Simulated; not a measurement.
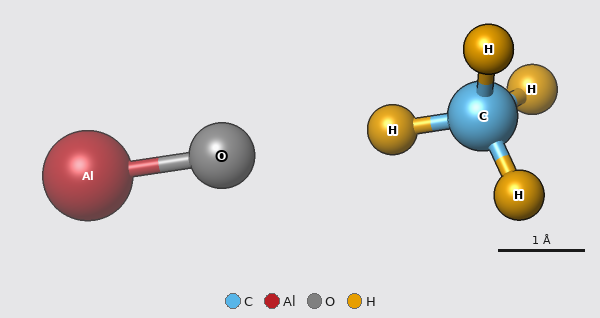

The structure (ball-and-stick view, seen at a tilt). Sticks mark near contacts.

Run report: CH$_{4}$AlO (charge −1), single-point calculation

The run: single-point calculation of CH$_{4}$AlO, charge −1. Method and program: RHF-CCSD(T), frozen core/def2-TZVPPD.

The geometry comes from this level: PBE0-D4/def2-TZVPD.

Input file:
```yaml
crystal:
  periodic: [false, false, false]
  atoms:
    - {symbol: C, position_ang: [-0.727149, 0.784914, -0.423317]}
    - {symbol: Al, position_ang: [2.054262, -2.565373, 1.651615]}
    - {symbol: O, position_ang: [1.112531, -1.427684, 0.944502]}
    - {symbol: H, position_ang: [-0.202468, 1.743470, -0.452393]}
    - {symbol: H, position_ang: [-1.653081, 0.905721, 0.145034]}
    - {symbol: H, position_ang: [-0.975831, 0.486769, -1.445192]}
    - {symbol: H, position_ang: [-0.090684, 0.019975, 0.049152]}
basis:
  gaussian: {orbitals: "def2-TZVPPD.json"}
total_charge: -1
correlation: {method: ccsd_t}
```

Launch command:
```bash
dft run in.yaml --threads 2 --pin off --events-out ev --progress --plain --max-ram 4352MiB
```

Log:
```
Functional definition: HF
  name "HF"
  cite "Fock, Z. Phys. 61, 126 (1930) doi:10.1007/BF01340294"
  parent pbe
  exchange = exact_x
  correlation = 0
1101 factors; integrals over basis functions are off by at most 1.0e-3 eV
mean field evaluation 1: about -9713.1869 eV, gradient 3.2e1 eV
mean field evaluation 2: about -9713.1889 eV, gradient 3.2e1 eV
mean field evaluation 4: about -9715.8845 eV, gradient 3.6e0 eV
mean field evaluation 8: about -9715.9528 eV, gradient 4.7e-4 eV
mean field evaluation 16: about -9715.9494 eV, gradient 2.9e-1 eV
mean field -9715.95279930 eV, -357.0546796648 hartree, gradient 3.3e-6 eV, S^2 0.000000; 0 other end points of the search recorded, 0 dependent functions left out
7 core orbitals not correlated: weight in the atoms' cores, before any rotation towards them, 1.000 or more for the frozen orbitals, at most 0.000 for the correlated occupied ones
reference -9715.95279930 eV, -357.0546796648 hartree; 9, 9 occupied and 177, 177 virtual orbitals, 1101 factors
second order -14.49094762 eV of doubles, -0.00000000 eV of singles
cycle   1  -14.30996946 eV  change    1.8e-1 eV  update   1.5e-1
cycle   2  -14.77464677 eV  change   -4.6e-1 eV  update   7.9e-2
cycle   3  -14.98242229 eV  change   -2.1e-1 eV  update   3.3e-2
cycle   4  -14.97645865 eV  change    6.0e-3 eV  update   1.1e-2
cycle   5  -14.96698481 eV  change    9.5e-3 eV  update   4.7e-3
cycle   6  -14.96832699 eV  change   -1.3e-3 eV  update   2.2e-3
cycle   7  -14.96837890 eV  change   -5.2e-5 eV  update   8.4e-4
cycle   8  -14.96793428 eV  change    4.4e-4 eV  update   4.2e-4
cycle   9  -14.96795650 eV  change   -2.2e-5 eV  update   1.2e-4
cycle  10  -14.96808881 eV  change   -1.3e-4 eV  update   5.3e-5
cycle  11  -14.96803862 eV  change    5.0e-5 eV  update   2.1e-5
cycle  12  -14.96802107 eV  change    1.8e-5 eV  update   1.0e-5
```

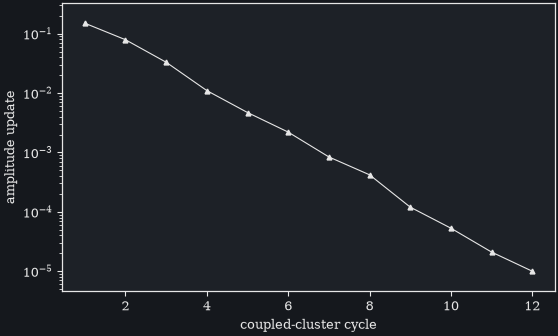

Convergence of the coupled-cluster equations: amplitude update against the coupled-cluster cycle. The residual falls at every step.

```
perturbative correction -0.67777241 eV, -0.0249076767 hartree
Total energy: -9731.59859277 eV, -357.6296519700 hartree
```

Summary:

- outcome: converged
- total energy: −9731.5986 eV
- mean-field energy: −9715.9528 eV
- CCSD correlation: −14.9680 eV
- (T) correction: −0.6778 eV
- T1 diagnostic: 0.022
- SCF solution under orbital rotations: stable
- hardware: 2 threads of Arm Neoverse V2, 95 GiB of memory available, shared host
- wall time: 38 s (CPU time 74 s)
- peak memory: 2.1 GiB
